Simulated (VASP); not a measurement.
# TaSe₂: zone-centre modes as displacements

TaSe₂ in the hexagonal space group P6₃/mmc. Drawn are three of the zone-centre modes. The arrows give direction and relative size of each atom's displacement. Modes computed with PBEsol in VASP (12 × 12 × 4 k-points), at the computed lattice constants.

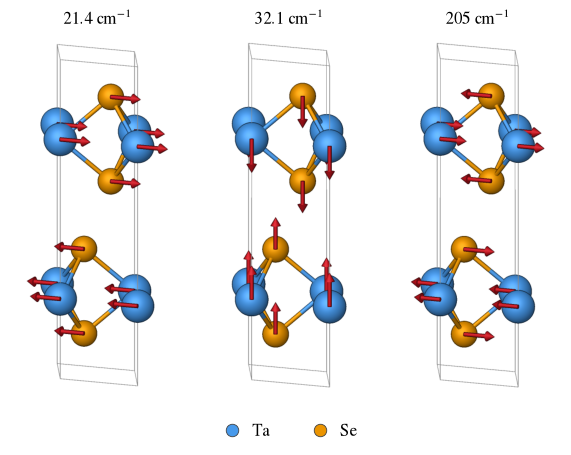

- The mode at 21.4 cm⁻¹ is twofold, so the motion can also point elsewhere; in it Ta has 54 % of the kinetic energy.
- The mode at 32.1 cm⁻¹: Ta has 56 % of the kinetic energy.
- The mode at 205 cm⁻¹ is twofold, so the motion can also point elsewhere; in it Se has 54 % of the kinetic energy.

Its layers are held together partly by dispersion forces, which PBEsol leaves out, so spacings and soft modes between them are uncertain. Below a transition temperature real TaSe₂ is distorted by a charge-density wave; this is the undistorted cell.

Run time: 17 min on 8 MPI ranks of AMD EPYC 7R13 (Zen 3), shared host (VASP, finite displacements, PBEsol, TaSe2, 6 atoms, k-mesh 12×12×4, cutoff 450 eV).
